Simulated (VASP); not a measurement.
# KMgF3: phonons from a supercell, part 4 of 4

Aim: the phonon dispersion and thermal properties of KMgF3. The start is a cell from a database of measured crystal structures.

VASP 6.6.1; PBEsol; plane waves and PAW (K_pv, Mg, F).

So far. Step 2 (Relax the host): The run ended after 2 ionic steps, 0.001 eV below its first step, once forces and stress met EDIFFG = -0.02. Step 3 (Tight relaxation): The run ended after 3 ionic steps, 0.001 eV below its first step, once forces and stress met EDIFFG = -0.002.

## (5) Force constants in the supercell

System of this step: KMgF3. It takes space group Pm-3m (No. 221, cubic). Conventional cell: a = 3.986 Å, b = 3.986 Å, c = 3.986 Å, α = 90.00°, β = 90.00°, γ = 90.00°. K has 12 F at 2.82 Å nearest. Mg has 6 F at 1.99 Å nearest. F has 2 Mg at 1.99 Å and 4 K at 2.82 Å nearest. Farther neighbours and most contacts between anions are not listed.

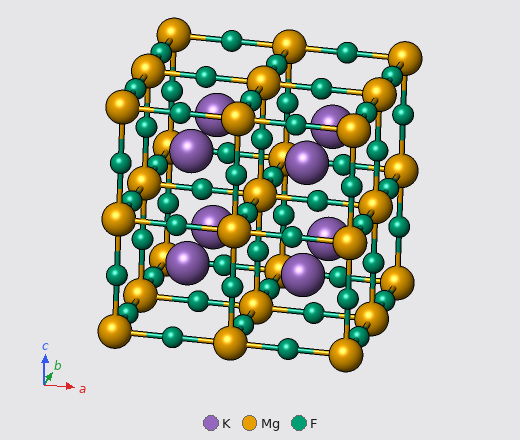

The cell of this step (potassium purple, magnesium orange, fluorine teal). Some periodic images of atoms are drawn too.

Each independent atom is moved by 0.015 Å both ways; the forces give the force constants out to half the supercell.

Input file INCAR:

```
SYSTEM = KMgF3
PREC = Accurate
ENCUT = 480
EDIFF = 1E-07
NELM = 120
ISMEAR = 0
SIGMA = 0.05
LREAL = Auto
ALGO = Fast
GGA = PS
LWAVE = .FALSE.
LCHARG = .FALSE.
KPAR = 4
IBRION = 6
NSW = 1
NFREE = 2
POTIM = 0.015
ISIF = 0
ADDGRID = .TRUE.
```

Input file POSCAR:

```
KMgF3
1.0
    7.9718359884      0.0000000000      0.0000000000
    0.0000000000      7.9718359884      0.0000000000
    0.0000000000      0.0000000000      7.9718359884
K Mg F
8 8 24
Direct
    0.2500000000      0.2500000000      0.2500000000
    0.2500000000      0.2500000000      0.7500000000
    0.2500000000      0.7500000000      0.2500000000
    0.2500000000      0.7500000000      0.7500000000
    0.7500000000      0.2500000000      0.2500000000
    0.7500000000      0.2500000000      0.7500000000
    0.7500000000      0.7500000000      0.2500000000
    0.7500000000      0.7500000000      0.7500000000
    0.0000000000      0.0000000000      0.0000000000
    0.0000000000      0.0000000000      0.5000000000
    0.0000000000      0.5000000000      0.0000000000
    0.0000000000      0.5000000000      0.5000000000
    0.5000000000      0.0000000000      0.0000000000
    0.5000000000      0.0000000000      0.5000000000
    0.5000000000      0.5000000000      0.0000000000
    0.5000000000      0.5000000000      0.5000000000
    0.0000000000      0.0000000000      0.2500000000
    0.0000000000      0.0000000000      0.7500000000
    0.0000000000      0.5000000000      0.2500000000
    0.0000000000      0.5000000000      0.7500000000
    0.5000000000      0.0000000000      0.2500000000
    0.5000000000      0.0000000000      0.7500000000
    0.5000000000      0.5000000000      0.2500000000
    0.5000000000      0.5000000000      0.7500000000
    0.0000000000      0.2500000000      0.0000000000
    0.0000000000      0.2500000000      0.5000000000
    0.0000000000      0.7500000000      0.0000000000
    0.0000000000      0.7500000000      0.5000000000
    0.5000000000      0.2500000000      0.0000000000
    0.5000000000      0.2500000000      0.5000000000
    0.5000000000      0.7500000000      0.0000000000
    0.5000000000      0.7500000000      0.5000000000
    0.2500000000      0.0000000000      0.0000000000
    0.2500000000      0.0000000000      0.5000000000
    0.2500000000      0.5000000000      0.0000000000
    0.2500000000      0.5000000000      0.5000000000
    0.7500000000      0.0000000000      0.0000000000
    0.7500000000      0.0000000000      0.5000000000
    0.7500000000      0.5000000000      0.0000000000
    0.7500000000      0.5000000000      0.5000000000
```

Input file KPOINTS:

```
Automatic mesh
0
Gamma
2 2 2
0 0 0
```

The projector-augmented-wave data sets are K_pv, Mg and F (PBE family, release 64).

Launch:

```
mpirun -np 4 vasp_std
```

What it wrote:

```text
[banner, memory and clock lines left out]
running    4 mpi-ranks, on    1 nodes
 distrk:  each k-point on    1 cores,    4 groups
 distr:  one band on    1 cores,    1 groups

 POSCAR found type information on POSCAR K MgF
 POSCAR found :  3 types and      40 ions
 [... a notice as in an earlier step ...]

 LDA part: xc-table for (Slater+PW92), standard interpolation
 POSCAR, INCAR and KPOINTS ok, starting setup
 FFT: planning ... GRIDC
 FFT: planning ... GRID_SOFT
 FFT: planning ... GRID
 WAVECAR not read
 entering main loop
       N       E                     dE             d eps       ncg     rms          rms(c)
DAV:   1     0.236593421059E+04    0.23659E+04   -0.11367E+05  1152   0.153E+03
DAV:   2     0.447477044246E+02   -0.23212E+04   -0.22189E+04  1328   0.419E+02
DAV:   3    -0.211819603092E+03   -0.25657E+03   -0.25567E+03  1312   0.154E+02
DAV:   4    -0.216283838062E+03   -0.44642E+01   -0.44558E+01  1312   0.215E+01
DAV:   5    -0.216325018408E+03   -0.41180E-01   -0.41161E-01  1312   0.210E+00    0.228E+01
RMM:   6    -0.201487788030E+03    0.14837E+02   -0.64512E+01  1152   0.192E+01    0.916E+00
RMM:   7    -0.201504548293E+03   -0.16760E-01   -0.42567E+00  1152   0.417E+00    0.648E+00
RMM:   8    -0.201435048974E+03    0.69499E-01   -0.73190E-01  1152   0.326E+00    0.776E-01
RMM:   9    -0.201436153051E+03   -0.11041E-02   -0.11181E-01  1152   0.805E-01    0.353E-01
RMM:  10    -0.201441987012E+03   -0.58340E-02   -0.43919E-02  1152   0.585E-01    0.372E-01
RMM:  11    -0.201439493693E+03    0.24933E-02   -0.86758E-03  1152   0.265E-01    0.435E-02
RMM:  12    -0.201440035572E+03   -0.54188E-03   -0.48096E-03  1152   0.193E-01    0.141E-01
RMM:  13    -0.201439651624E+03    0.38395E-03   -0.12220E-03  1152   0.964E-02    0.340E-02
RMM:  14    -0.201439654945E+03   -0.33214E-05   -0.23548E-04  1223   0.398E-02    0.466E-03
RMM:  15    -0.201439658484E+03   -0.35389E-05   -0.33403E-05  1154   0.136E-02    0.450E-03
RMM:  16    -0.201439658236E+03    0.24837E-06   -0.34613E-06  1145   0.445E-03    0.292E-03
RMM:  17    -0.201439658164E+03    0.71705E-07   -0.87801E-07  1005   0.246E-03
   1 F= -.20143966E+03 E0= -.20143966E+03  d E =-.469201E-15
 Found     4 degrees of freedom:
 Finite differences POTIM= 0.01500 DOF=   4
 bond charge predicted
       N       E                     dE             d eps       ncg     rms          rms(c)
DAV:   1    -0.201438634004E+03    0.10242E-02   -0.30085E-01  1824   0.759E-01    0.273E-02
RMM:   2    -0.201439236727E+03   -0.60272E-03   -0.61684E-03  1727   0.118E-01    0.149E-02
RMM:   3    -0.201439307673E+03   -0.70946E-04   -0.51106E-04  1694   0.346E-02    0.156E-02
RMM:   4    -0.201439309003E+03   -0.13295E-05   -0.58241E-05  1564   0.125E-02    0.131E-02
RMM:   5    -0.201439311823E+03   -0.28199E-05   -0.96270E-05  1698   0.159E-02    0.117E-02
RMM:   6    -0.201439307208E+03    0.46150E-05   -0.71514E-06  1609   0.517E-03    0.779E-03
RMM:   7    -0.201439304695E+03    0.25126E-05   -0.15244E-05  1619   0.561E-03    0.152E-03
RMM:   8    -0.201439304680E+03    0.15287E-07   -0.67985E-07  1312   0.170E-03
   2 F= -.20143930E+03 E0= -.20143930E+03  d E =-.114196E-14
[...]
3 F= -.20143930E+03 E0= -.20143930E+03  d E =-.295636E-13
[...]
4 F= -.20143832E+03 E0= -.20143832E+03  d E =-.214970E-16
[...]
5 F= -.20143832E+03 E0= -.20143832E+03  d E =-.158366E-13
[...]
6 F= -.20143929E+03 E0= -.20143929E+03  d E =-.512583E-13
[...]
7 F= -.20143929E+03 E0= -.20143929E+03  d E =-.636539E-13
[...]
8 F= -.20143837E+03 E0= -.20143837E+03  d E =-.791101E-13
 Finite differences progress:
  Degree of freedom:   4/  4
  Displacement:        1/  2
  Total:               7/  8
 bond charge predicted
       N       E                     dE             d eps       ncg     rms          rms(c)
DAV:   1    -0.201431206877E+03    0.71585E-02   -0.55828E+00  1752   0.550E+00    0.204E-01
RMM:   2    -0.201439016280E+03   -0.78094E-02   -0.85237E-02  1728   0.515E-01    0.107E-01
RMM:   3    -0.201438654609E+03    0.36167E-03   -0.44641E-03  1722   0.141E-01    0.718E-02
RMM:   4    -0.201438368065E+03    0.28654E-03   -0.14279E-03  1730   0.775E-02    0.203E-02
RMM:   5    -0.201438369349E+03   -0.12848E-05   -0.99751E-05  1707   0.242E-02    0.147E-02
RMM:   6    -0.201438368980E+03    0.36943E-06   -0.77895E-05  1728   0.199E-02    0.129E-02
RMM:   7    -0.201438366804E+03    0.21762E-05   -0.61032E-06  1642   0.583E-03    0.921E-03
RMM:   8    -0.201438365897E+03    0.90710E-06   -0.22392E-05  1667   0.949E-03    0.505E-03
RMM:   9    -0.201438365378E+03    0.51901E-06   -0.22147E-06  1399   0.327E-03    0.131E-03
RMM:  10    -0.201438365422E+03   -0.44540E-07   -0.80374E-07  1312   0.205E-03
   9 F= -.20143837E+03 E0= -.20143837E+03  d E =-.830277E-13
 Finite differences progress:
  Degree of freedom:   4/  4
  Displacement:        2/  2
  Total:               8/  8
```

Elapsed: 38 min, on 4 MPI ranks of AMD EPYC 7R43, shared host; peak memory 4.8 GiB.

OUTCAR, selected parts (step 5):

```text
   k-points           NKPTS =      4   k-points in BZ     NKDIM =      4   number of bands    NBANDS=    144

   ENCUT  =  480.0 eV  35.28 Ry    5.94 a.u.  14.24 14.24 14.24*2*pi/ulx,y,z

   NELECT =     240.0000    total number of electrons

 E-fermi :  -2.6961

 k-point     1 :       0.0000    0.0000    0.0000
  band No.  band energies     occupation
    ...
    116      -2.9732      2.00000
    117      -2.9732      2.00000
    118      -2.9504      2.00000
    119      -2.9504      2.00000
    120      -2.9490      2.00000
    121       4.1678      0.00000
    122       7.0030      0.00000
    123       7.0030      0.00000
    124       7.0085      0.00000
    125       7.0085      0.00000
    ...

 POSITION                                       TOTAL-FORCE (eV/Angst)
 -----------------------------------------------------------------------------------
      1.99296      1.99296      1.99296         0.000008      0.000008     -0.004947
      1.99296      1.99296      5.97888        -0.000009     -0.000009      0.003448
      1.99296      5.97888      1.99296         0.000008     -0.000008     -0.004947
      1.99296      5.97888      5.97888        -0.000009      0.000009      0.003448
      5.97888      1.99296      1.99296        -0.000008      0.000008     -0.004947
      5.97888      1.99296      5.97888         0.000009     -0.000009      0.003448
      5.97888      5.97888      1.99296        -0.000008     -0.000008     -0.004947
      5.97888      5.97888      5.97888         0.000009      0.000009      0.003448
      0.00000      0.00000      0.00000         0.000000      0.000000     -0.050899
      0.00000      0.00000      3.98592         0.000000      0.000000     -0.043858
      0.00000      3.98592      0.00000         0.000000      0.000000     -0.000232
      0.00000      3.98592      3.98592         0.000000      0.000000     -0.000194
      3.98592      0.00000      0.00000         0.000000      0.000000     -0.000232
      3.98592      0.00000      3.98592         0.000000      0.000000     -0.000194
      3.98592      3.98592      0.00000         0.000000      0.000000     -0.000031
      3.98592      3.98592      3.98592         0.000000      0.000000     -0.000005
      0.00000      0.00000      1.97796         0.000000      0.000000      0.173361
      0.00000      0.00000      5.97888         0.000000      0.000000     -0.009268
      0.00000      3.98592      1.99296         0.000000      0.000000      0.003355
      0.00000      3.98592      5.97888         0.000000      0.000000     -0.003910
      3.98592      0.00000      1.99296         0.000000      0.000000      0.003355
      3.98592      0.00000      5.97888         0.000000      0.000000     -0.003910
      3.98592      3.98592      1.99296         0.000000      0.000000      0.001064
      3.98592      3.98592      5.97888         0.000000      0.000000     -0.001101
[...]
-----------------------------------------------------------------------------------
    total drift:                                0.000000      0.000000      0.000066

  FREE ENERGIE OF THE ION-ELECTRON SYSTEM (eV)
  ---------------------------------------------------
  free  energy   TOTEN  =      -201.4383654221 eV

  energy  without entropy=     -201.4383654221  energy(sigma->0) =     -201.43836542

 Eigenvectors and eigenvalues of the dynamical matrix
 ----------------------------------------------------

   1 f  =   14.933662 THz    93.830967 2PiTHz  498.133354 cm-1    61.760637 meV
             X         Y         Z           dx          dy          dz
      1.992959  1.992959  1.992959     0.000000    0.000000   -0.000000
      1.992959  1.992959  5.978877     0.000000   -0.000000   -0.000000
      1.992959  5.978877  1.992959     0.000000   -0.000000   -0.000000
      1.992959  5.978877  5.978877     0.000000    0.000000   -0.000000
      5.978877  1.992959  1.992959    -0.000000    0.000000   -0.000000
[...]
X         Y         Z           dx          dy          dz
      1.992959  1.992959  1.992959     0.000000   -0.000000    0.000000
      1.992959  1.992959  5.978877     0.000000   -0.000000   -0.000000
      1.992959  5.978877  1.992959    -0.000000   -0.000000    0.000000
      1.992959  5.978877  5.978877    -0.000000   -0.000000   -0.000000
      5.978877  1.992959  1.992959    -0.000000   -0.000000    0.000000
      5.978877  1.992959  5.978877    -0.000000    0.000000    0.000000
      5.978877  5.978877  1.992959    -0.000000    0.000000    0.000000
      5.978877  5.978877  5.978877    -0.000000   -0.000000    0.000000
      0.000000  0.000000  0.000000     0.000000    0.000000   -0.000000
      0.000000  0.000000  3.985918     0.000000    0.000000   -0.000000
      0.000000  3.985918  0.000000     0.000000    0.000000    0.000000
      0.000000  3.985918  3.985918    -0.000000   -0.000000    0.000000
      3.985918  0.000000  0.000000     0.000000   -0.000000   -0.000000
      3.985918  0.000000  3.985918     0.000000   -0.000000   -0.000000
      3.985918  3.985918  0.000000    -0.000000   -0.000000   -0.000000
      3.985918  3.985918  3.985918    -0.000000   -0.000000   -0.000000
      0.000000  0.000000  1.992959     0.000000   -0.000000   -0.043441
      0.000000  0.000000  5.978877     0.000000   -0.000000    0.043441
      0.000000  3.985918  1.992959    -0.000000    0.000000   -0.088206
      0.000000  3.985918  5.978877    -0.000000    0.000000    0.088206
      3.985918  0.000000  1.992959     0.000000   -0.000000    0.088206
      3.985918  0.000000  5.978877     0.000000   -0.000000   -0.088206
      3.985918  3.985918  1.992959    -0.000000    0.000000    0.043441
      3.985918  3.985918  5.978877    -0.000000    0.000000   -0.043441
[...]
5.978877  3.985918  0.000000    -0.174314    0.000000    0.000000
      5.978877  3.985918  3.985918    -0.305962    0.000000   -0.000000

   3 f  =   14.198872 THz    89.214142 2PiTHz  473.623380 cm-1    58.721789 meV
             X         Y         Z           dx          dy          dz
      1.992959  1.992959  1.992959     0.000000    0.000000   -0.000000
      1.992959  1.992959  5.978877     0.000000    0.000000   -0.000000
      1.992959  5.978877  1.992959     0.000000    0.000000   -0.000000
      1.992959  5.978877  5.978877     0.000000   -0.000000    0.000000
      5.978877  1.992959  1.992959    -0.000000    0.000000   -0.000000
      5.978877  1.992959  5.978877    -0.000000   -0.000000    0.000000
      5.978877  5.978877  1.992959    -0.000000   -0.000000    0.000000
      5.978877  5.978877  5.978877    -0.000000    0.000000    0.000000
      0.000000  0.000000  0.000000     0.000000   -0.000000   -0.000000
      0.000000  0.000000  3.985918     0.000000   -0.000000   -0.000000
      0.000000  3.985918  0.000000     0.000000   -0.000000   -0.000000
      0.000000  3.985918  3.985918     0.000000   -0.000000    0.000000
      3.985918  0.000000  0.000000     0.000000   -0.000000   -0.000000
      3.985918  0.000000  3.985918     0.000000    0.000000   -0.000000
      3.985918  3.985918  0.000000     0.000000   -0.000000    0.000000
      3.985918  3.985918  3.985918     0.000000    0.000000    0.000000
      0.000000  0.000000  1.992959     0.000000   -0.000000    0.260705
      0.000000  0.000000  5.978877     0.000000   -0.000000   -0.260705
      0.000000  3.985918  1.992959     0.000000   -0.000000   -0.237139
      0.000000  3.985918  5.978877     0.000000   -0.000000    0.237139
      3.985918  0.000000  1.992959     0.000000   -0.000000    0.237139
      3.985918  0.000000  5.978877     0.000000   -0.000000   -0.237139
      3.985918  3.985918  1.992959     0.000000   -0.000000   -0.260705
      3.985918  3.985918  5.978877     0.000000   -0.000000    0.260705
[...]
5.978877  3.985918  0.000000     0.078145    0.117015   -0.000495
      5.978877  3.985918  3.985918     0.078145    0.117015   -0.000495

 ELASTIC MODULI CONTR FROM IONIC RELAXATION (kBar)
 Direction    XX          YY          ZZ          XY          YZ          ZX
 --------------------------------------------------------------------------------
 XX           0.0000      0.0000      0.0000      0.0000      0.0000      0.0000
 YY           0.0000      0.0000      0.0000      0.0000      0.0000      0.0000
 ZZ           0.0000      0.0000      0.0000      0.0000      0.0000      0.0000
 XY           0.0000      0.0000      0.0000      0.0000      0.0000      0.0000
 YZ           0.0000      0.0000      0.0000      0.0000      0.0000      0.0000
 ZX           0.0000      0.0000      0.0000      0.0000      0.0000      0.0000
 --------------------------------------------------------------------------------

[... 1 part as in an earlier step ...]

[... 13 further parts left out ...]
```

The last energy, forces, stress and levels in OUTCAR belong to the last displaced cell, not to the cell of POSCAR.

Numbers from this step:

* electrons: 240
* lowest frequency: -1.06e-5 cm⁻¹
* highest frequency: 557.5 cm⁻¹
* dynamically stable: yes
* zero point energy: 48.83 meV/atom
* heat capacity 300: 21.50 J/K/mol of atoms
* entropy 300: 24.00 J/K/mol of atoms

With the long-range dipole term. Phonon branches along the path, in cm⁻¹:

| point | branch 1 | branch 2 | branch 3 | branch 4 | branch 12 | branch 13 | branch 14 | branch 15 |
| --- | --- | --- | --- | --- | --- | --- | --- | --- |
| Γ | 0 | 0 | 0 | 162 | 347 | 468 | 468 | 557 |
| X | 129 | 129 | 135 | 135 | 440 | 457 | 466 | 466 |
| M | 107 | 130 | 143 | 143 | 414 | 414 | 464 | 474 |
| Γ | 0 | 0 | 0 | 162 | 347 | 468 | 468 | 557 |
| R | 104 | 104 | 104 | 151 | 394 | 394 | 394 | 498 |
| X | 129 | 129 | 135 | 135 | 440 | 457 | 466 | 466 |
| jump to M | 107 | 130 | 143 | 143 | 414 | 414 | 464 | 474 |
| R | 104 | 104 | 104 | 151 | 394 | 394 | 394 | 498 |

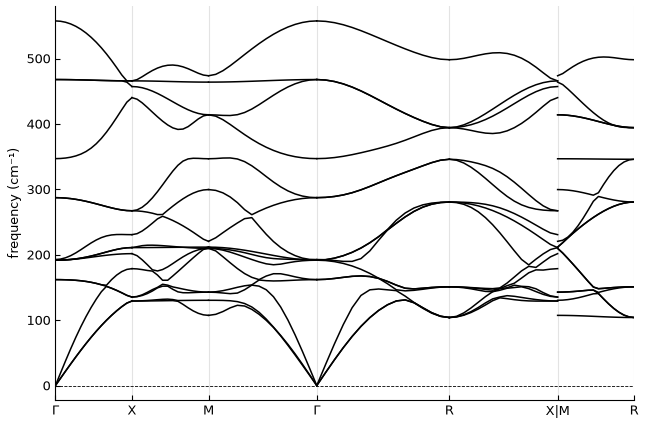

Phonon branches along the path.

The phonon density of states has structure finer than the step of the table below, so its rows give means over 25 cm⁻¹, whole bins alone (the curve runs from -37.4 to 611 cm⁻¹). Peaks (cm⁻¹: height): 127.9: 0.0955, 147.4: 0.167, 160.4: 0.0888, 192.8: 0.0577, 280.3: 0.0519, 465.1: 0.0868, 507.3: 0.0361.

Table of phonon density of states by frequency; means over each step:

| frequency (cm⁻¹) | phonon density of states (states/cm⁻¹/cell) |
| --- | --- |
| 0 | 0 |
| 25 | 4.9e-4 |
| 50 | 0.00208 |
| 75 | 0.00547 |
| 100 | 0.0169 |
| 125 | 0.0605 |
| 150 | 0.0912 |
| 175 | 0.0504 |
| 200 | 0.0453 |
| 225 | 0.0348 |
| 250 | 0.0320 |
| 275 | 0.0460 |
| 300 | 0.0223 |
| 325 | 0.0169 |
| 350 | 0.0140 |
| 375 | 0.0168 |
| 400 | 0.0260 |
| 425 | 0.0280 |
| 450 | 0.0332 |
| 475 | 0.0148 |
| 500 | 0.0224 |
| 525 | 0.0124 |
| 550 | 0.00346 |
| 575 | 0 |

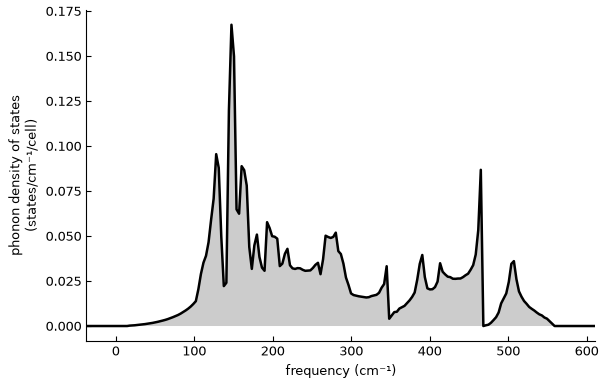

Phonon density of states, plotted against frequency.

The heat capacity at constant volume by temperature:

| temperature (K) | heat capacity at constant volume (J/K/mol of atoms) |
| --- | --- |
| 0 | 0 |
| 75 | 7.19 |
| 150 | 15.4 |
| 225 | 19.5 |
| 300 | 21.5 |
| 375 | 22.6 |
| 450 | 23.3 |
| 550 | 23.8 |
| 625 | 24.0 |
| 700 | 24.2 |
| 775 | 24.4 |
| 850 | 24.4 |
| 925 | 24.5 |
| 1000 | 24.6 |

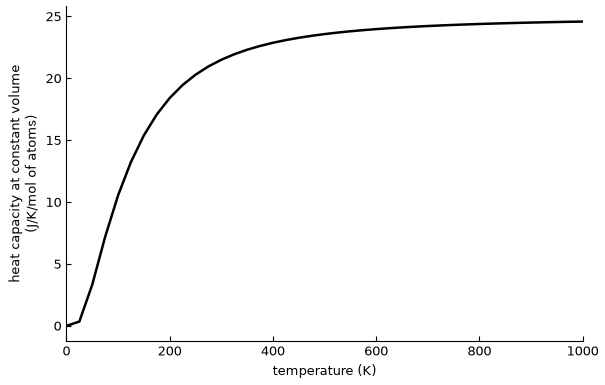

Heat capacity at constant volume, plotted against temperature.

The vibrational entropy by temperature:

| temperature (K) | vibrational entropy (J/K/mol of atoms) |
| --- | --- |
| 0 | 0 |
| 100 | 5.72 |
| 200 | 15.9 |
| 300 | 24.0 |
| 400 | 30.4 |
| 500 | 35.6 |
| 600 | 39.9 |
| 700 | 43.6 |
| 800 | 46.9 |
| 900 | 49.8 |
| 1000 | 52.3 |

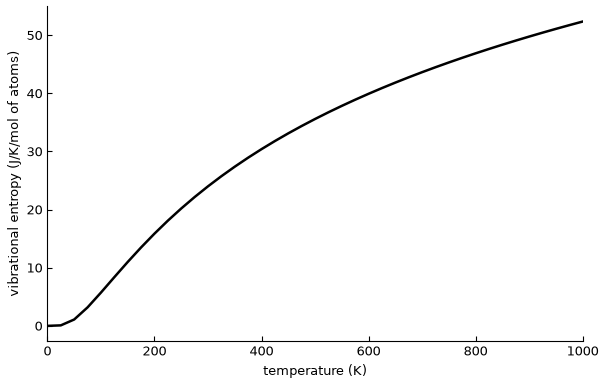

Vibrational entropy, plotted against temperature.

## (6) Summary of results

```yaml
highest_frequency: 557 cm⁻¹
lowest_frequency: -1.1e-5 cm⁻¹
zero_point_energy: 48.8 meV/atom
heat_capacity_300: 21.5 J/K/mol of atoms
entropy_300: 24.0 J/K/mol of atoms
```

**Reading.** The spectrum reaches 557 cm⁻¹, and its lowest point lies at 0 cm⁻¹. No mode is imaginary, so the structure is a local minimum as far as this supercell can tell. Frequencies between the wave vectors that fit the supercell are interpolated.

[Lines on the potential files, build, host, timing and source positions are cut from VASP's logs without a mark.]

[Logs are printed without paths, hosts, clocks, repeated set-up lines and the standing remarks that a program may print on its own settings, such as how far it seeks lower states.]

[Hosts, paths, dates, database ids (printed as entryN), source tags and the programs' standing remarks are cut or masked in the printed files.]

[Runs that stopped without an error message from VASP are left out.]
